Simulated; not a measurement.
**ZnS: biaxial against axial strain**

The task, for ZnS: strain the cell in the xy plane and along z independently.

Computed with an electronic-structure code (DFT r2SCAN, scalar-relativistic, plane waves, PAW, unless a step's input says otherwise).

### Step 1. The system as given

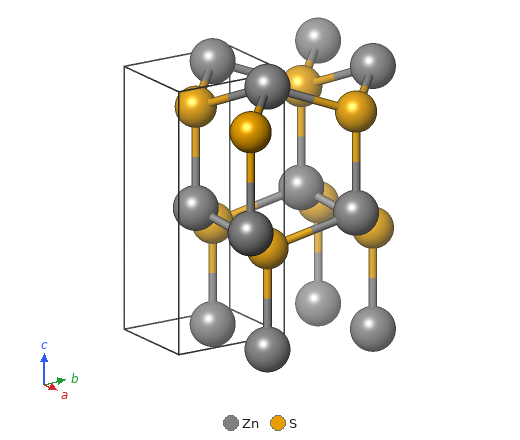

Start, viewed slightly off an axis; zinc grey, sulfur amber. 2×2×1 cells are drawn. Atoms on the faces are drawn again on the opposite ones.

Structure file:

```cif
data_structure
_symmetry_space_group_name_H-M 'P6_3mc'
_symmetry_Int_Tables_number 186
_cell_length_a 3.8110
_cell_length_b 3.8110
_cell_length_c 6.2340
_cell_angle_alpha 90.000
_cell_angle_beta 90.000
_cell_angle_gamma 120.000
_cell_volume 78.41
loop_
_atom_site_label
_atom_site_type_symbol
_atom_site_symmetry_multiplicity
_atom_site_Wyckoff_symbol
_atom_site_fract_x
_atom_site_fract_y
_atom_site_fract_z
_atom_site_occupancy
Zn1 Zn 2 b 0.33333 0.66667 0.00000 1
S1 S 2 b 0.33333 0.66667 0.38500 1
```

No relaxation comes first: the listed cell is the starting point.

### Step 2. The reference cell

Reference values: F = -8466.8668 eV; pressure 0.13 GPa; largest force 0.318 eV/Å; gap on the mesh 2.82 eV. It was computed beforehand with the settings of the runs below.

### Step 3. Setting up biaxial against axial strain

The cell is strained by p along both x and y and by q along z, with fractional coordinates fixed.

### Step 4. p = -0.080, q = -0.080

File input.yaml:

```yaml
crystal:
  lattice:
    - [3.506118879, 0.0, 0.0]
    - [-1.7530594395, 3.0363880179, 0.0]
    - [0.0, 0.0, 5.73528]
  atoms:
    - { symbol: Zn, position: [0.3333333333, 0.6666666667, 0.0] }
    - { symbol: Zn, position: [0.6666666667, 0.3333333333, 0.5] }
    - { symbol: S, position: [0.3333333333, 0.6666666667, 0.385] }
    - { symbol: S, position: [0.6666666667, 0.3333333333, 0.885] }
basis:
  ecutwfc: 500
kpoints:
  mp_grid: { grid: [6, 6, 4] }
hamiltonian:
  xc: r2scan
scf:
  occupations: { method: gaussian, width: 0.05 }
output:
  forces: true
  stress: true
  eigenvalues: true
```

Started as:

```bash
$ dft run input.yaml --threads 1 --pin off --max-ram 2560MiB --backend cpu --events-out ev --progress --plain --runs-dir out
```

Standard output, shortened:

```text
Warning: RAYON_NUM_THREADS=1 ignored (pool sized by the plan → 1); use --threads N
[...]
Pseudopotentials: kind: paw
Pseudopotential: Zn, paw, valence charge 12, recommended cutoff 500 eV (meta_gga), Zn.paw
Pseudopotential: S, paw, valence charge 6, recommended cutoff 500 eV (meta_gga), S.paw
Functional definition: r2SCAN
[...]
Crystal: 4 atoms, lattice volume = 61.057 Å³
Basis set: ecut = 500 eV, 1545 PW (Γ), exchange–correlation on 108×108×180 points (64 copies of the dense FFT grid, shifted against one another)
Bands: 22, of which v1, the nominal top of the filled ones, is band 18 counted from 1 (17 counted from 0)
Symmetry: 12 space group operations
[...]
E sigma→0 (E₀):  -8465.386502 eV
Fermi energy:    11.178028 eV
[...]
--- Forces (eV/Å), atoms counted from 1 ---
  atom   1  Zn     0.00000000     0.00000000     0.73791560
  atom   2  Zn     0.00000000    -0.00000000     0.73791560
  atom   3  S      0.00000000     0.00000000    -0.73791867
  atom   4  S     -0.00000000    -0.00000000    -0.73791867
[...]
--- Stress (GPa, compression-positive) ---
       36.493776       0.000000      -0.000000
        0.000000      36.493776       0.000000
       -0.000000       0.000000      28.920643
  P = ⅓ Tr σ = 33.9694 GPa (339.694 kbar)
--- Band table (eV; the first three rows and the last of 21) ---
  k-point 0: bands = ["-6.5263", "-5.0346", "1.4439", "1.4439", "1.5438", "1.5438", "1.5635", "1.9516", "2.3022", "2.3022", "2.4588", "2.4588", "2.8534", "8.1102", "8.1102", "9.3264", "9.4052", "9.4052", "13.2791", "13.4651", "15.7601", "15.7601"]
[...]
```

Wall time 3.3 s (1 thread of Intel Xeon 6975P-C (Granite Rapids), shared host); peak memory 0.49 GiB.

### Step 5. Point p = -0.080, q = 0.000

input.yaml: that of step 4 with these lines changed.

```diff
@@ -4,3 +4,3 @@
     - [-1.7530594395, 3.0363880179, 0.0]
-    - [0.0, 0.0, 5.73528]
+    - [0.0, 0.0, 6.234]
   atoms:
```

Started as:

```bash
$ dft run input.yaml --threads 1 --pin off --max-ram 2560MiB --backend cpu --events-out ev --progress --plain --runs-dir out
```

Standard output, shortened:

```text
[...]
SCF converged after 7 iterations
Free energy (F): -8465.909010 eV
[...]
E sigma→0 (E₀):  -8465.909010 eV
Fermi energy:    9.738775 eV
[...]
--- Forces (eV/Å), atoms counted from 1 ---
  atom   1  Zn     0.00000000    -0.00000000     1.41658408
  atom   2  Zn    -0.00000000     0.00000000     1.41658408
  atom   3  S      0.00000000    -0.00000000    -1.41658372
[...]
--- Stress (GPa, compression-positive) ---
       29.228065      -0.000000       0.000000
        0.000000      29.228065      -0.000000
        0.000000      -0.000000       5.663216
  P = ⅓ Tr σ = 21.3731 GPa (213.731 kbar)
--- Band table (eV; the first three rows and the last of 21) ---
  k-point 0: bands = ["-7.1520", "-6.1279", "0.5143", "0.5143", "0.5815", "0.5815", "0.6988", "1.1385", "1.3296", "1.3296", "1.4213", "1.4213", "1.9326", "7.3193", "7.3193", "7.6395", "8.1761", "8.1761", "11.3009", "12.5604", "14.3452", "14.9879"]
[...]
```

Wall time 3.4 s (1 thread of Intel Xeon 6975P-C (Granite Rapids), shared host); peak memory 0.51 GiB.

### Step 6. p = -0.080, q = 0.080

input.yaml: that of step 5 with these lines changed.

```diff
@@ -4,3 +4,3 @@
     - [-1.7530594395, 3.0363880179, 0.0]
-    - [0.0, 0.0, 6.234]
+    - [0.0, 0.0, 6.73272]
   atoms:
```

Started as:

```bash
$ dft run input.yaml --threads 1 --pin off --max-ram 2560MiB --backend cpu --events-out ev --progress --plain --runs-dir out
```

Standard output, shortened:

```text
[...]
SCF converged after 7 iterations
Free energy (F): -8465.903657 eV
[...]
E sigma→0 (E₀):  -8465.903657 eV
Fermi energy:    8.277498 eV
[...]
--- Forces (eV/Å), atoms counted from 1 ---
  atom   1  Zn     0.00000000    -0.00000000     1.30332662
  atom   2  Zn     0.00000000     0.00000000     1.30332662
  atom   3  S     -0.00000000    -0.00000000    -1.30334638
  atom   4  S     -0.00000000     0.00000000    -1.30334638
[...]
--- Stress (GPa, compression-positive) ---
       23.523981       0.000000       0.000000
       -0.000000      23.523981       0.000000
        0.000000       0.000000      -4.527368
  P = ⅓ Tr σ = 14.1735 GPa (141.735 kbar)
--- Band table (eV; the first three rows and the last of 21) ---
[... band rows left out ...]
[...]
```

Wall time 3.7 s (1 thread of Intel Xeon 6975P-C (Granite Rapids), shared host); peak memory 0.52 GiB.

### Step 7. p = 0.000, q = -0.080

input.yaml: that of step 6 with these lines changed.

```diff
@@ -2,5 +2,5 @@
   lattice:
-    - [3.506118879, 0.0, 0.0]
-    - [-1.7530594395, 3.0363880179, 0.0]
-    - [0.0, 0.0, 6.73272]
+    - [3.8109987816, 0.0, 0.0]
+    - [-1.9054993908, 3.3004217586, 0.0]
+    - [0.0, 0.0, 5.73528]
   atoms:
```

Started as:

```bash
$ dft run input.yaml --threads 1 --pin off --max-ram 2560MiB --backend cpu --events-out ev --progress --plain --runs-dir out
```

Standard output, shortened:

```text
[...]
SCF converged after 7 iterations
Free energy (F): -8466.601179 eV
[...]
E sigma→0 (E₀):  -8466.601179 eV
Fermi energy:    8.287057 eV
[...]
--- Forces (eV/Å), atoms counted from 1 ---
  atom   1  Zn    -0.00000000    -0.00000000    -0.46745507
  atom   2  Zn    -0.00000000     0.00000000    -0.46745507
  atom   3  S      0.00000000    -0.00000000     0.46744434
  atom   4  S      0.00000000     0.00000000     0.46744434
[...]
--- Stress (GPa, compression-positive) ---
        3.845020       0.000000       0.000000
        0.000000       3.845020       0.000000
        0.000000       0.000000      17.157526
  P = ⅓ Tr σ = 8.2825 GPa (82.825 kbar)
--- Band table (eV; the first three rows and the last of 21) ---
[... band rows left out ...]
[...]
```

It took 3.9 s on 1 thread of Intel Xeon 6975P-C (Granite Rapids), shared host; peak memory 0.53 GiB.

### Step 8. p = 0.000, q = 0.080

input.yaml: that of step 7 with these lines changed.

```diff
@@ -4,3 +4,3 @@
     - [-1.9054993908, 3.3004217586, 0.0]
-    - [0.0, 0.0, 5.73528]
+    - [0.0, 0.0, 6.73272]
   atoms:
```

Started as:

```bash
$ dft run input.yaml --threads 1 --pin off --max-ram 2560MiB --backend cpu --events-out ev --progress --plain --runs-dir out
```

Standard output, shortened:

```text
[...]
SCF converged after 7 iterations
Free energy (F): -8466.645328 eV
[...]
E sigma→0 (E₀):  -8466.645328 eV
Fermi energy:    5.856891 eV
[...]
--- Forces (eV/Å), atoms counted from 1 ---
  atom   1  Zn     0.00000000    -0.00000000     0.29894382
  atom   2  Zn     0.00000000     0.00000000     0.29894382
  atom   3  S      0.00000000    -0.00000000    -0.29898881
  atom   4  S      0.00000000     0.00000000    -0.29898881
[...]
--- Stress (GPa, compression-positive) ---
       -1.328811       0.000000      -0.000000
        0.000000      -1.328811      -0.000000
        0.000000      -0.000000      -8.964660
  P = ⅓ Tr σ = -3.8741 GPa (-38.741 kbar)
--- Band table (eV; the first three rows and the last of 21) ---
[... band rows left out ...]
[...]
```

Run time: 4.3 s. Hardware: 1 thread of Intel Xeon 6975P-C (Granite Rapids), shared host; peak memory 0.52 GiB.

### Step 9. p = 0.080, q = -0.080

input.yaml: that of step 8 with these lines changed.

```diff
@@ -2,5 +2,5 @@
   lattice:
-    - [3.8109987816, 0.0, 0.0]
-    - [-1.9054993908, 3.3004217586, 0.0]
-    - [0.0, 0.0, 6.73272]
+    - [4.1158786841, 0.0, 0.0]
+    - [-2.057939342, 3.5644554993, 0.0]
+    - [0.0, 0.0, 5.73528]
   atoms:
```

Started as:

```bash
$ dft run input.yaml --threads 1 --pin off --max-ram 2560MiB --backend cpu --events-out ev --progress --plain --runs-dir out
```

Standard output, shortened:

```text
[...]
SCF converged after 7 iterations
Free energy (F): -8466.326281 eV
[...]
E sigma→0 (E₀):  -8466.326281 eV
Fermi energy:    5.913612 eV
[...]
--- Forces (eV/Å), atoms counted from 1 ---
  atom   1  Zn    -0.00000000    -0.00000000    -0.81879369
  atom   2  Zn     0.00000000     0.00000000    -0.81879369
  atom   3  S     -0.00000000    -0.00000000     0.81878369
  atom   4  S      0.00000000     0.00000000     0.81878369
[...]
--- Stress (GPa, compression-positive) ---
       -8.877696      -0.000000      -0.000000
       -0.000000      -8.877696       0.000000
       -0.000000       0.000000       9.646457
  P = ⅓ Tr σ = -2.7030 GPa (-27.030 kbar)
--- Band table (eV; the first three rows and the last of 21) ---
[... band rows left out ...]
[...]
```

Run time: 4.4 s. Hardware: 1 thread of Intel Xeon 6975P-C (Granite Rapids), shared host; peak memory 0.55 GiB.

### Step 10. Point p = 0.080, q = 0.000

input.yaml: that of step 9 with these lines changed.

```diff
@@ -4,3 +4,3 @@
     - [-2.057939342, 3.5644554993, 0.0]
-    - [0.0, 0.0, 5.73528]
+    - [0.0, 0.0, 6.234]
   atoms:
@@ -22 +22,5 @@
   eigenvalues: true
+  write_density: true
+  write_potential: true
+  elf: true
+  volumetric_format: npy
```

Started as:

```bash
$ dft run input.yaml --threads 1 --pin off --max-ram 2560MiB --backend cpu --events-out ev --progress --plain --runs-dir out
```

Standard output, shortened:

```text
Warning: RAYON_NUM_THREADS=1 ignored (pool sized by the plan → 1); use --threads N
[...]
[... 4 set-up lines as earlier in the session ...]
[...]
Crystal: 4 atoms, lattice volume = 91.458 Å³
[...]
  atom   1  Zn    -0.00000000    -0.00000000     0.05047584
  atom   2  Zn     0.00000000    -0.00000000     0.05047584
  atom   3  S     -0.00000000    -0.00000000    -0.05048025
  atom   4  S      0.00000000     0.00000000    -0.05048025
[...]
--- Stress (GPa, compression-positive) ---
      -10.320094      -0.000000      -0.000000
       -0.000000     -10.320094      -0.000000
       -0.000000      -0.000000      -4.693725
  P = ⅓ Tr σ = -8.4446 GPa (-84.446 kbar)
--- Band table (eV; the first three rows and the last of 21) ---
[... band rows left out ...]
[...]
```

It took 5.2 s on 1 thread of Intel Xeon 6975P-C (Granite Rapids), shared host; peak memory 0.57 GiB.

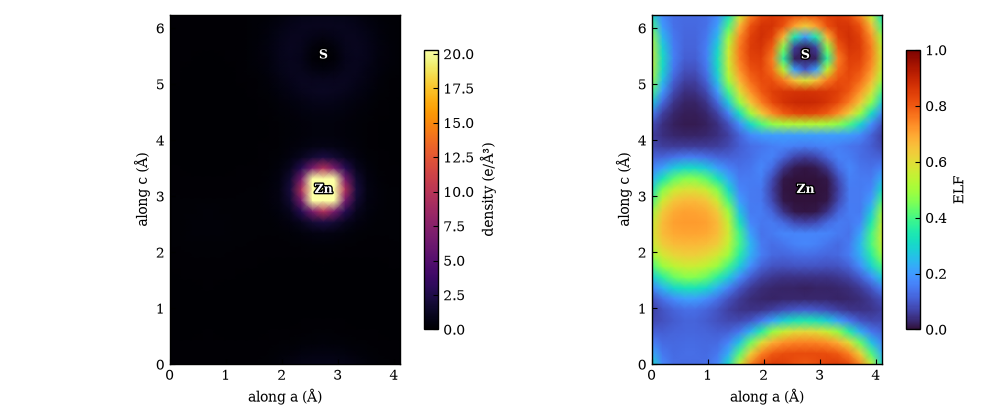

Density (left) and ELF (right) in a lattice plane of the grid's cell (edges 4.12 and 6.23 Å, at 0.333 of the third edge), which holds Zn and S. Only atoms in the plane are labelled; the density scale stops at 20.29 e/Å³. Both are smooth fields of the valence electrons: close to the nuclei they are not physical.

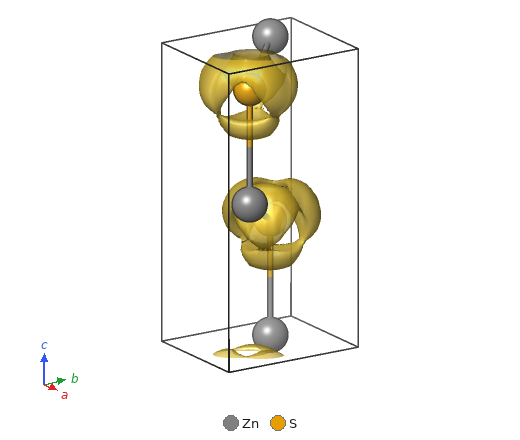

Surface of ELF = 0.84, drawn in one cell.

Maxima of ELF outside the ion cores: 0.90 in the shell around S, 0.8 Å from S; 0.90 on the S–Zn line, 0.9 Å from S.

### Step 11. Point p = 0.080, q = 0.080

input.yaml: that of step 10 with these lines changed.

```diff
@@ -4,3 +4,3 @@
     - [-2.057939342, 3.5644554993, 0.0]
-    - [0.0, 0.0, 6.234]
+    - [0.0, 0.0, 6.73272]
   atoms:
@@ -22,5 +22 @@
   eigenvalues: true
-  write_density: true
-  write_potential: true
-  elf: true
-  volumetric_format: npy
```

Started as:

```bash
$ dft run input.yaml --threads 1 --pin off --max-ram 2560MiB --backend cpu --events-out ev --progress --plain --runs-dir out
```

Standard output, shortened:

```text
[...]
SCF converged after 7 iterations
Free energy (F): -8466.023955 eV
[...]
E sigma→0 (E₀):  -8466.023955 eV
Fermi energy:    3.844963 eV
[...]
--- Forces (eV/Å), atoms counted from 1 ---
  atom   1  Zn    -0.00000000     0.00000000     0.10124173
  atom   2  Zn     0.00000000    -0.00000000     0.10124173
  atom   3  S     -0.00000000     0.00000000    -0.10126282
  atom   4  S      0.00000000    -0.00000000    -0.10126282
[...]
--- Stress (GPa, compression-positive) ---
      -11.015180      -0.000000      -0.000000
       -0.000000     -11.015180      -0.000000
       -0.000000      -0.000000     -10.607743
  P = ⅓ Tr σ = -10.8794 GPa (-108.794 kbar)
--- Band table (eV; the first three rows and the last of 21) ---
[... band rows left out ...]
[...]
```

Wall time 4.8 s (1 thread of Intel Xeon 6975P-C (Granite Rapids), shared host); peak memory 0.58 GiB.

### Step 12. Point p = -0.080, q = -0.040

input.yaml: that of step 11 with these lines changed.

```diff
@@ -2,5 +2,5 @@
   lattice:
-    - [4.1158786841, 0.0, 0.0]
-    - [-2.057939342, 3.5644554993, 0.0]
-    - [0.0, 0.0, 6.73272]
+    - [3.506118879, 0.0, 0.0]
+    - [-1.7530594395, 3.0363880179, 0.0]
+    - [0.0, 0.0, 5.98464]
   atoms:
@@ -22 +22,5 @@
   eigenvalues: true
+  write_density: true
+  write_potential: true
+  elf: true
+  volumetric_format: npy
```

Started as:

```bash
$ dft run input.yaml --threads 1 --pin off --max-ram 2560MiB --backend cpu --events-out ev --progress --plain --runs-dir out
```

Standard output, shortened:

```text
[...]
SCF converged after 7 iterations
Free energy (F): -8465.742942 eV
[...]
E sigma→0 (E₀):  -8465.742942 eV
Fermi energy:    10.567000 eV
[...]
--- Forces (eV/Å), atoms counted from 1 ---
  atom   1  Zn    -0.00000000     0.00000000     1.21915250
  atom   2  Zn     0.00000000    -0.00000000     1.21915250
  atom   3  S      0.00000000     0.00000000    -1.21915999
[...]
--- Stress (GPa, compression-positive) ---
       32.623055       0.000000      -0.000000
       -0.000000      32.623055       0.000000
       -0.000000       0.000000      15.010248
  P = ⅓ Tr σ = 26.7521 GPa (267.521 kbar)
--- Band table (eV; the first three rows and the last of 21) ---
  k-point 0: bands = ["-6.8452", "-5.6060", "0.9656", "0.9656", "1.0474", "1.0474", "1.1234", "1.5507", "1.8064", "1.8064", "1.9273", "1.9273", "2.3523", "7.7049", "7.7049", "8.4612", "8.7604", "8.7604", "12.3731", "12.9100", "15.1234", "15.3559"]
[...]
```

It took 4 s on 1 thread of Intel Xeon 6975P-C (Granite Rapids), shared host; peak memory 0.47 GiB.

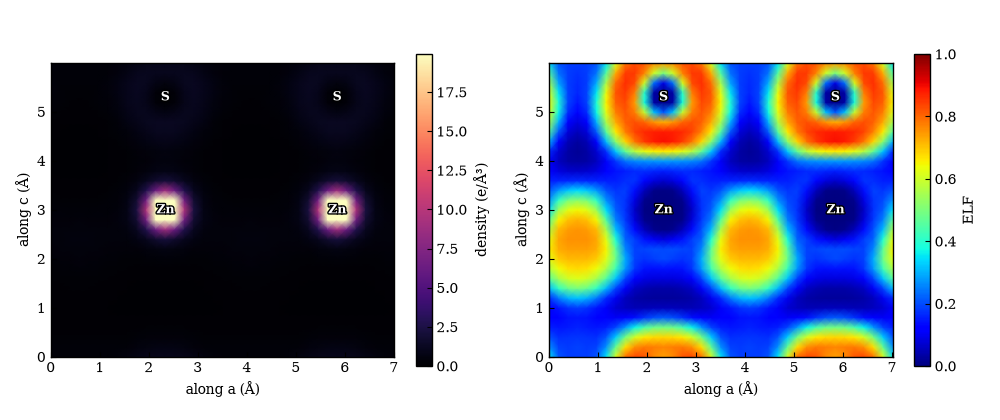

Density (left) and ELF (right) in a lattice plane of the grid's cell (edges 3.51 and 5.98 Å, at 0.333 of the third edge), which holds Zn and S. Only atoms in the plane are labelled; the density scale stops at 19.93 e/Å³. Both are smooth fields of the valence electrons: close to the nuclei they are not physical.

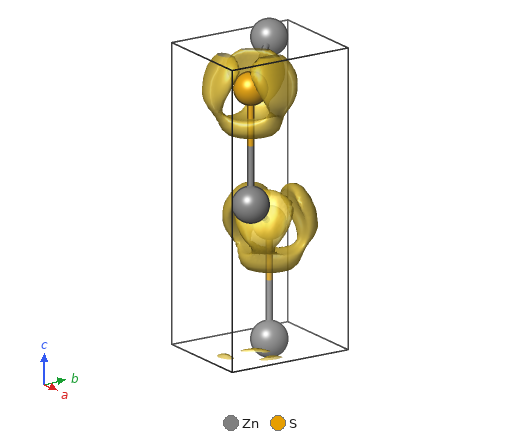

Surface of ELF = 0.83, drawn in one cell.

Maxima of ELF outside the ion cores: 0.89 on the S–Zn line, 0.9 Å from S.

### Step 13. p = -0.080, q = 0.040

input.yaml: that of step 12 with these lines changed.

```diff
@@ -4,3 +4,3 @@
     - [-1.7530594395, 3.0363880179, 0.0]
-    - [0.0, 0.0, 5.98464]
+    - [0.0, 0.0, 6.48336]
   atoms:
@@ -22,5 +22 @@
   eigenvalues: true
-  write_density: true
-  write_potential: true
-  elf: true
-  volumetric_format: npy
```

Started as:

```bash
$ dft run input.yaml --threads 1 --pin off --max-ram 2560MiB --backend cpu --events-out ev --progress --plain --runs-dir out
```

Standard output, shortened:

```text
[...]
SCF converged after 7 iterations
Free energy (F): -8465.947983 eV
[...]
E sigma→0 (E₀):  -8465.947983 eV
Fermi energy:    8.972730 eV
[...]
--- Forces (eV/Å), atoms counted from 1 ---
  atom   1  Zn    -0.00000000    -0.00000000     1.42325301
  atom   2  Zn     0.00000000     0.00000000     1.42325301
  atom   3  S      0.00000000    -0.00000000    -1.42325520
[...]
--- Stress (GPa, compression-positive) ---
       26.215791       0.000000       0.000000
        0.000000      26.215791      -0.000000
        0.000000      -0.000000      -0.523417
  P = ⅓ Tr σ = 17.3027 GPa (173.027 kbar)
--- Band table (eV; the first three rows and the last of 21) ---
  k-point 0: bands = ["-7.4461", "-6.6031", "0.0904", "0.0904", "0.1455", "0.1455", "0.2913", "0.7112", "0.8741", "0.8741", "0.9427", "0.9427", "1.5880", "6.8602", "6.9527", "6.9527", "7.6458", "7.6458", "10.2990", "12.2253", "13.7164", "14.6501"]
[...]
```

Run time: 3.4 s. Hardware: 1 thread of Intel Xeon 6975P-C (Granite Rapids), shared host; peak memory 0.51 GiB.

### Step 14. p = -0.040, q = -0.080

input.yaml: that of step 13 with these lines changed.

```diff
@@ -2,5 +2,5 @@
   lattice:
-    - [3.506118879, 0.0, 0.0]
-    - [-1.7530594395, 3.0363880179, 0.0]
-    - [0.0, 0.0, 6.48336]
+    - [3.6585588303, 0.0, 0.0]
+    - [-1.8292794152, 3.1684048883, 0.0]
+    - [0.0, 0.0, 5.73528]
   atoms:
```

Started as:

```bash
$ dft run input.yaml --threads 1 --pin off --max-ram 2560MiB --backend cpu --events-out ev --progress --plain --runs-dir out
```

Standard output, shortened:

```text
[...]
SCF converged after 7 iterations
Free energy (F): -8466.258776 eV
[...]
E sigma→0 (E₀):  -8466.258776 eV
Fermi energy:    9.704244 eV
[...]
--- Forces (eV/Å), atoms counted from 1 ---
  atom   1  Zn    -0.00000000     0.00000000    -0.01716934
  atom   2  Zn     0.00000000    -0.00000000    -0.01716934
  atom   3  S     -0.00000000     0.00000000     0.01715942
[...]
--- Stress (GPa, compression-positive) ---
       16.606197      -0.000000      -0.000000
       -0.000000      16.606197       0.000000
       -0.000000       0.000000      22.280254
  P = ⅓ Tr σ = 18.4975 GPa (184.975 kbar)
--- Band table (eV; the first three rows and the last of 21) ---
  k-point 0: bands = ["-7.1060", "-5.6774", "0.6482", "0.6482", "0.7026", "0.7517", "0.7517", "1.3423", "1.3423", "1.3489", "1.4845", "1.4845", "1.8094", "6.6268", "6.6268", "7.9180", "7.9180", "8.0421", "11.3664", "11.6349", "14.3090", "14.3090"]
[...]
```

Run time: 3.4 s. Hardware: 1 thread of Intel Xeon 6975P-C (Granite Rapids), shared host; peak memory 0.5 GiB.

### Step 15. p = -0.040, q = 0.000

input.yaml: that of step 14 with these lines changed.

```diff
@@ -4,3 +4,3 @@
     - [-1.8292794152, 3.1684048883, 0.0]
-    - [0.0, 0.0, 5.73528]
+    - [0.0, 0.0, 6.234]
   atoms:
```

Started as:

```bash
$ dft run input.yaml --threads 1 --pin off --max-ram 2560MiB --backend cpu --events-out ev --progress --plain --runs-dir out
```

Standard output, shortened:

```text
Warning: RAYON_NUM_THREADS=1 ignored (pool sized by the plan → 1); use --threads N
[...]
[... 4 set-up lines as earlier in the session ...]
[...]
Crystal: 4 atoms, lattice volume = 72.263 Å³
[...]
  atom   1  Zn    -0.00000000    -0.00000000     0.71841737
  atom   2  Zn    -0.00000000     0.00000000     0.71841737
  atom   3  S      0.00000000    -0.00000000    -0.71843576
  atom   4  S      0.00000000     0.00000000    -0.71843576
[...]
--- Stress (GPa, compression-positive) ---
       11.912403       0.000000       0.000000
        0.000000      11.912403       0.000000
       -0.000000       0.000000       1.628471
  P = ⅓ Tr σ = 8.4844 GPa (84.844 kbar)
--- Band table (eV; the first three rows and the last of 21) ---
[... band rows left out ...]
[...]
```

Wall time 3.4 s (1 thread of Intel Xeon 6975P-C (Granite Rapids), shared host); peak memory 0.48 GiB.

(Continued in part 2 of 2.)
